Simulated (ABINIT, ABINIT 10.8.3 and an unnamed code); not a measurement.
# Do two plane-wave codes agree on TiO2 (Anatase)?

Wanted: a cross-check of GW on TiO2 (Anatase) between programs and kinds of potentials.

Method: PBE and many-body steps on it, plane waves, in ABINIT 10.8.3 and the unnamed code.

### Step 1. The starting structure

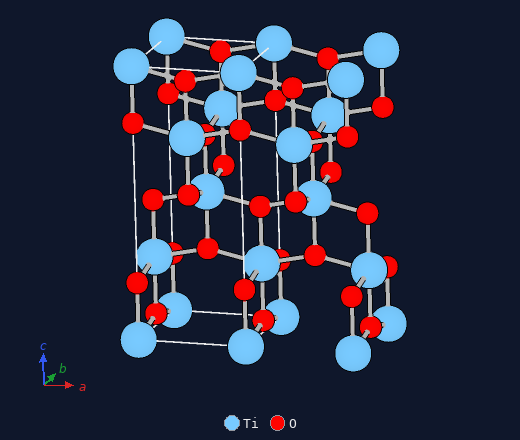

The cell as given, slightly off an axis (titanium blue, oxygen red). 2×1×1 cells are drawn. This picture shows the conventional cell, with its axes. Some periodic images of atoms are drawn too.

The cell and positions come from the Crystallography Open Database and are kept as given unless a step says otherwise.

### Step 2. Empty states on the mesh, 4×4×4 mesh, 249 bands

This step: ABINIT 10.8.3; DFT, PBE, plane waves, norm-conserving pseudopotentials.

The sums over transitions need many empty states on a uniform mesh; this step solves for them.

The input, run.abi:

```
acell 3*1.0 Angstrom
rprim 
  -1.892100000000 1.892100000000 4.757300000000
  1.892100000000 -1.892100000000 4.757300000000
  1.892100000000 1.892100000000 -4.757300000000
ntypat 2
znucl 22 8
natom 6
typat 1 1 2 2 2 2
xred 
  0.000000000000 0.000000000000 0.000000000000
  0.750000000000 0.250000000000 0.500000000000
  0.208100000000 0.208100000000 0.000000000000
  0.958100000000 0.458100000000 0.500000000000
  0.541900000000 0.041900000000 0.500000000000
  0.791900000000 0.791900000000 0.000000000000
pp_dirpath "pseudos"
pseudos "Ti.upf, O.upf"
ecut 38
ngkpt 4 4 4
nshiftk 1
shiftk 0 0 0
kptopt 1
chksymbreak 0
iscf -2
irdden 1
istwfk *1
nband 249
nbdbuf 22
tolwfr 1e-09
nstep 60
prtvol 0
indata_prefix "in"
outdata_prefix "out"
tmpdata_prefix "tmp"
```

The run is started by

```console
> OMP_NUM_THREADS=1 mpirun -n 4 abinit run.abi > log
```

Numbers of over 12 decimals in the logs are rounded to 6 here.

Output:

```text
.Version 10.8.3 of ABINIT. v10.8.2 released Aug 2026.

 Symmetries : space group I4_1/a m d (#141); Bravais tI (body-center tetrag.)
[... echo of the input left out ...]
== DATASET  1 ==================================================================
-   mpi_nproc: 4, omp_nthreads: 1 (-1 if OMP is not activated)

--- !DatasetInfo
iteration_state: {dtset: 1, }
dimensions: {natom: 6, nkpt: 13, mband: 249, nsppol: 1, nspinor: 1, nspden: 1, mpw: 5174, }
cutoff_energies: {ecut:  38.0, pawecutdg:  -1.0, }
[...]
4.31828    4.35266    4.36272    4.36272    4.39716    4.40305    4.40812    4.40812
   4.43939    4.43939    4.44039    4.51875    4.54168    4.54539    4.56230    4.56389
   4.57333
 prteigrs : prtvol=0 or 1, do not print more k-points.

== END DATASET(S) ==============================================================
================================================================================

 -outvars: echo values of variables after computation  --------
            nband         249
             nkpt          13
          spgroup         141
 [... the other variables as echoed above ...]

 Calculation completed.
```

The job ended after 5.2 min (4 MPI ranks of Arm Neoverse V1, shared host; peak memory 0.63 GiB).

This step gave:

```yaml
gap: 2.189 eV
k_of_the_valence_top: 0.5, 0.5, 0
k_of_the_conduction_bottom: 0, 0, 0
least_direct_gap: 2.492 eV
k_points_computed: 13
lowest_point_of_the_top_converged_band_above_the_valence_top: 109.4788 eV
```

On this mesh the gap is 2.189 eV.

The density comes from a self-consistent run that is not shown.

### Step 3. Screening, 4×4×4 mesh, 106 bands, screening to 141.5 eV

The RPA dielectric matrix is built and inverted for each q.

This step: RPA screening on PBE, plane waves, norm-conserving pseudopotentials.

Changes to run.abi since step 2:

```diff
@@ -24,10 +24,11 @@
 chksymbreak 0
-iscf -2
-irdden 1
 istwfk *1
-nband 249
-nbdbuf 22
-tolwfr 1e-09
-nstep 60
-prtvol 0
+occopt 1
+irdwfk 1
+optdriver 3
+nband 106
+ecuteps 5.2
+inclvkb 2
+awtr 1
+symchi 1
 indata_prefix "in"
```

Output:

```text
.Version 10.8.3 of ABINIT. v10.8.2 released Aug 2026.

 Symmetries : space group I4_1/a m d (#141); Bravais tI (body-center tetrag.)
[... echo of the input left out ...]
== DATASET  1 ==================================================================
-   mpi_nproc: 4, omp_nthreads: 1 (-1 if OMP is not activated)

--- !DatasetInfo
iteration_state: {dtset: 1, }
dimensions: {natom: 6, nkpt: 13, mband: 106, nsppol: 1, nspinor: 1, nspden: 1, mpw: 5174, }
cutoff_energies: {ecut:  38.0, pawecutdg:  -1.0, }
electrons: {nelect:   4.80000000E+01, charge:   0.00000000E+00, occopt:   1.00000000E+00, tsmear:   1.00000000E-02, }

 SCREENING: Calculation of the susceptibility and dielectric matrices

 Based on a program developped by R.W. Godby, V. Olevano, G. Onida, and L. Reining.
 Incorporated in ABINIT by V. Olevano, G.-M. Rignanese, and M. Torrent.
.Using double precision arithmetic ; gwpc =  8

[... cell and pseudopotentials left out ...]
--------------------------------------------------------------------------------

 ==== K-mesh for the wavefunctions ====
 Number of points in the irreducible wedge :    13
[... list of points left out ...]
 Together with 16 symmetry operations and time-reversal symmetry
 yields    64 points in the full Brillouin Zone.

 ==== Q-mesh for the screening function ====
 Number of points in the irreducible wedge :    13
[... list of points left out ...]
 Together with 16 symmetry operations and time-reversal symmetry
 yields    64 points in the full Brillouin Zone.

 setmesh: FFT mesh size selected  =    72x   72x   72
          total number of points  =       373248

 vcoul_init : cutoff-mode = AUXILIARY_FUNCTION
 q-points for optical limit:   1
     1)      0.000010    0.000020    0.000030

- screening: taking advantage of time-reversal symmetry
- Maximum band index for partially occupied states nbvw = 24
- Remaining bands to be divided among processors   nbcw = 82
- Number of bands treated by each node ~20

 Number of electrons calculated from density =   48.0000; Expected =   48.0000
 average of density, n =  0.104409
 r_s =    1.3174
 omega_plasma =   31.1690 [eV]

 calculating chi0 at frequencies [eV] :
  1    0.000000E+00    0.000000E+00
  2    0.000000E+00    3.116905E+01

--------------------------------------------------------------------------------
  q-point number  1        q = ( 0.000000, 0.000000, 0.000000) [r.l.u.]
--------------------------------------------------------------------------------
[... chi0 elements left out ...]
 For q-point:  0.000010 0.000020 0.000030
  dielectric constant =   6.6653
  dielectric constant without local fields =   7.0367

  Average fulfillment of the sum rule on Im[epsilon] for q-point    1 :     52.04  [%]
[... wings left out ...]
  q-point number  2        q = ( 0.250000, 0.000000, 0.000000) [r.l.u.]
--------------------------------------------------------------------------------
[... chi0 elements left out ...]
  Average fulfillment of the sum rule on Im[epsilon] for q-point    2 :     63.26  [%]

 [... 11 further q-points ...]
```

The job ended after 24 min (4 MPI ranks; peak memory 14 GiB; 1.6 h of CPU time).

Numbers from this step:

| Property | Result |
| --- | --- |
| ε∞ with local fields, on this mesh, along the program's q direction | 6.665 |
| the same without local fields | 7.037 |
| plasma frequency | 31.17 eV |
| plane waves in the screening matrix | 269 |

Local fields lower ε∞ by 5 %.

### Step 4. ABINIT, norm-conserving, Godby-Needs plasmon pole

The self-energy is evaluated for the states that the input lists, and the levels follow from it, in one-shot runs by the linearised quasiparticle equation.

This step: G0W0 on PBE, plane waves, norm-conserving pseudopotentials.

Changes to run.abi since step 3:

```diff
@@ -27,8 +27,19 @@
 irdwfk 1
-optdriver 3
+optdriver 4
 nband 106
+gwcalctyp 0
+ecutsigx 38
+symsigma 1
+nkptgw 3
+kptgw 
+  0.5000000000 0.5000000000 0.0000000000
+  0.0000000000 0.0000000000 0.0000000000
+  -0.2500000000 -0.2500000000 0.2500000000
+bdgw 
+  23 26
+  23 26
+  23 26
 ecuteps 5.2
-inclvkb 2
-awtr 1
-symchi 1
+irdscr 1
+ppmodel 1
 indata_prefix "in"
```

Output:

```text
.Version 10.8.3 of ABINIT. v10.8.2 released Aug 2026.

 Symmetries : space group I4_1/a m d (#141); Bravais tI (body-center tetrag.)
[... echo of the input left out ...]
== DATASET  1 ==================================================================
-   mpi_nproc: 4, omp_nthreads: 1 (-1 if OMP is not activated)

--- !DatasetInfo
iteration_state: {dtset: 1, }
dimensions: {natom: 6, nkpt: 13, mband: 106, nsppol: 1, nspinor: 1, nspden: 1, mpw: 5174, }
cutoff_energies: {ecut:  38.0, pawecutdg:  -1.0, }
electrons: {nelect:   4.80000000E+01, charge:   0.00000000E+00, occopt:   1.00000000E+00, tsmear:   1.00000000E-02, }

 SIGMA: Calculation of the GW corrections

 Based on a program developped by R.W. Godby, V. Olevano, G. Onida, and L. Reining.
 Incorporated in ABINIT by V. Olevano, G.-M. Rignanese, and M. Torrent.
.Using double precision arithmetic ; gwpc =  8

[... cell and pseudopotentials left out ...]
--------------------------------------------------------------------------------

 ==== K-mesh for the wavefunctions ====
 Number of points in the irreducible wedge :    13
[... list of points left out ...]
 Together with 16 symmetry operations and time-reversal symmetry
 yields    64 points in the full Brillouin Zone.

 ==== Q-mesh for screening function ====
 Number of points in the irreducible wedge :    13
[... list of points left out ...]
 Together with 16 symmetry operations and time-reversal symmetry
 yields    64 points in the full Brillouin Zone.

 vcoul_init : cutoff-mode = AUXILIARY_FUNCTION
 q-points for optical limit:   1
     1)      0.000010    0.000020    0.000030
 setmesh: FFT mesh size selected  =    72x   72x   72
          total number of points  =       373248

 Number of electrons calculated from density =   48.0000; Expected =   48.0000
 average of density, n =  0.104409
 r_s =    1.3174
 omega_plasma =   31.1690 [eV]

 === KS Band Gaps ===
  >>>> For spin  1
   Minimum direct gap =   2.4917 [eV], located at k-point      :  -0.2500 -0.2500  0.2500
   Fundamental gap    =   2.1887 [eV], Top of valence bands at :   0.5000  0.5000  0.0000
                                       Bottom of conduction at :   0.0000  0.0000  0.0000
 SIGMA fundamental parameters:
 PLASMON POLE MODEL  1
 number of plane-waves for SigmaX                 5117
 number of plane-waves for SigmaC and W            269
 number of plane-waves for wavefunctions          5117
 number of bands                                   106
 number of independent spin polarizations            1
 number of spinorial components                      1
 number of k-points in IBZ                          13
 number of q-points in IBZ                          13
 number of symmetry operations                      16
 number of k-points in BZ                           64
 number of q-points in BZ                           64
 number of frequencies for dSigma/dE                 9
 frequency step for dSigma/dE [eV]                0.25
 number of omega for Sigma on real axis              0
 max omega for Sigma on real axis  [eV]           0.00
 zcut for avoiding poles [eV]                     0.10

 EPSILON^-1 parameters (SCR file):
 dimension of the eps^-1 matrix on file            269
 dimension of the eps^-1 matrix used               269
 number of plane-waves for wavefunctions          5117
 number of bands                                   106
 number of q-points in IBZ                          13
 number of frequencies                               2
 number of real frequencies                          1
 number of imag frequencies                          1

 matrix elements of self-energy operator (all in [eV])

 Perturbative Calculation

--- !SelfEnergy_ee
iteration_state: {dtset: 1, }
kpoint     : [   0.500,    0.500,    0.000, ]
spin       : 1
KS_gap     :    3.429
QP_gap     :    5.195
Delta_QP_KS:    1.766
data: !SigmaeeData |
     Band     E0 <VxcDFT>   SigX SigC(E0)      Z dSigC/dE  Sig(E)    E-E0       E
       23   4.093 -20.082 -24.797   5.014   0.763  -0.311 -19.854   0.228   4.321
       24   4.093 -20.082 -24.797   5.014   0.763  -0.311 -19.854   0.228   4.321
       25   7.522 -21.007 -12.455  -5.961   0.770  -0.299 -19.013   1.994   9.516
       26   7.522 -21.007 -12.455  -5.961   0.770  -0.299 -19.013   1.994   9.516

--- !SelfEnergy_ee
iteration_state: {dtset: 1, }
kpoint     : [   0.000,    0.000,    0.000, ]
spin       : 1
KS_gap     :    2.617
QP_gap     :    4.220
Delta_QP_KS:    1.603
data: !SigmaeeData |
     Band     E0 <VxcDFT>   SigX SigC(E0)      Z dSigC/dE  Sig(E)    E-E0       E
       23   3.664 -19.550 -24.420   5.067   0.760  -0.315 -19.400   0.150   3.814
       24   3.664 -19.550 -24.420   5.067   0.760  -0.315 -19.400   0.150   3.814
[...]
--- !SelfEnergy_ee
iteration_state: {dtset: 1, }
kpoint     : [  -0.250,   -0.250,    0.250, ]
spin       : 1
KS_gap     :    2.492
QP_gap     :    4.058
Delta_QP_KS:    1.566
data: !SigmaeeData |
     Band     E0 <VxcDFT>   SigX SigC(E0)      Z dSigC/dE  Sig(E)    E-E0       E
[...]
24   3.893 -20.281 -24.944   4.943   0.765  -0.307 -20.067   0.214   4.107
       25   6.385 -19.488 -11.831  -5.387   0.784  -0.275 -17.708   1.780   8.164
       26   6.912 -20.310 -12.031  -5.809   0.777  -0.288 -18.391   1.919   8.830

== END DATASET(S) ==============================================================
================================================================================

 -outvars: echo values of variables after computation  --------
           etotal      0.0000000000E+00
            nband         106
             nkpt          13
          spgroup         141
 [... the other variables as echoed above ...]

 Calculation completed.
```

Run time: 57 s. Hardware: 4 MPI ranks; peak memory 9.2 GiB; 3.8 min of CPU time.

Numbers from this step:

```
G0W0 gap on the points computed              : 3.714 eV
starting gap on the mesh                     : 2.189 eV
k of the valence top                         : 0.5, 0.5, 0
k of the conduction bottom                   : 0, 0, 0
Z at the valence top                         : 0.763
Z at the conduction bottom                   : 0.786
least direct G0W0 gap on the computed points : 4.057 eV
```

The gap on the mesh goes from 2.19 eV to 3.71 eV, a correction of +1.53 eV.

[end of part 1 of 2]

[Paths, hosts, dates, memory and timing lines, banners, echoed tables and standing remarks are left out of the program output.]

[Logs are printed without paths, hosts, clocks, repeated set-up lines and the standing remarks that a program may print on its own settings, such as how far it seeks lower states.]

[Runs of the session that timed out or met a known fault of the program may be left out.]

[Hosts, paths, dates, database ids (printed as entryN), source tags and the programs' standing remarks are cut or masked in the printed files.]

[G0W0 gaps are taken among the corrected bands and points alone; a level outside them can change the order at an edge.]

[Where the unnamed code stands beside ABINIT at settings called matched, ABINIT's density can come from a denser mesh and the files from another edition; pairs whose starting gaps differed by over 0.03 eV were left out, so agreement reads better than it is.]
